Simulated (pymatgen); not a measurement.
# CaTi₂O₄: X-ray and neutron lines compared

CaTi₂O₄ (space group Cmcm, No. 63), a = 3.136 Å, b = 9.727 Å and c = 9.976 Å. Both patterns were computed from this one structure by kinematic theory, for X-rays of 0.4959 Å and neutrons of 1.594 Å (nuclear scattering alone). The axis Q = 4π sin θ/λ doesn’t depend on the wavelength, so lines of the same planes stand at the same place.

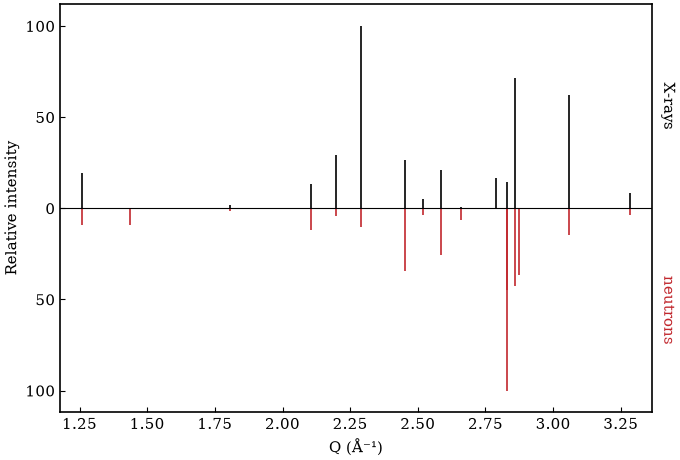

In the range that both cover, (023) (d = 2.745 Å) is the strongest line with X-rays and (113) (d = 2.221 Å) with neutrons. (024) goes from 14 % with X-rays to 45 % with neutrons. (023) goes from 100 % with X-rays to 10 % with neutrons. X-rays scatter from electrons, so Ti with 22 of them outweighs O with 8, and the atoms' scattering falls off towards high Q. Neutrons scatter from nuclei, without such a fall-off, and with scattering lengths that have nothing to do with the number of electrons: −3.4 fm for Ti, 4.7 fm for Ca and 5.8 fm for O. The negative sign of Ti means a phase opposite to that of the other nuclei. Both patterns are scaled to their strongest line in the range shown; lines under about 0.5 % are missing.

Wall times of the underlying runs (pymatgen, CaTi2O4), all on 1 thread of Arm Neoverse V1, shared host:

| run | wall time |
| --- | --- |
| X-ray powder pattern | 1.4 s |
| neutron powder pattern | 1.4 s |
